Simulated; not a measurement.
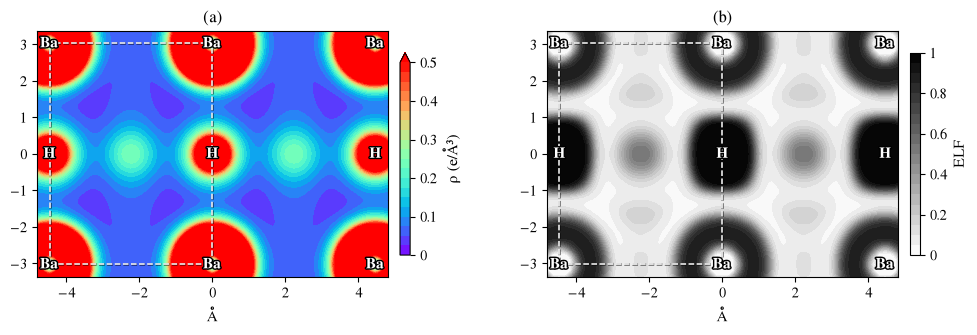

*BaH$_{2}$. (a) valence charge density (pseudo); (b) electron localisation function on the (100) plane of the conventional cell.*

Space group P6₃/mmc; a structure from a database of computed crystals, not necessarily the ambient phase.

All numbers below come from Kohn-Sham DFT of a periodic cell, PBE, built-in PAW.

The density is the valence pseudo-density of a PAW calculation; it isn't the true density close to the nuclei.

> Interpret the plot.

- The plane passes through Ba and H nuclei.
- Between the atoms the lowest density in this plane is 0.04 e/Å³.
- The features right at Ba lie inside the PAW spheres, where the map follows smoothed inner orbitals and isn't to be read closely.

The PBE single point behind this (6 atoms in its input) needed 1.9 s (wall time) on 2 threads of Intel Xeon Platinum 8259CL (Skylake/Cascade Lake), with a peak memory of 0.41 GiB. The host was shared, and the program was a development build.
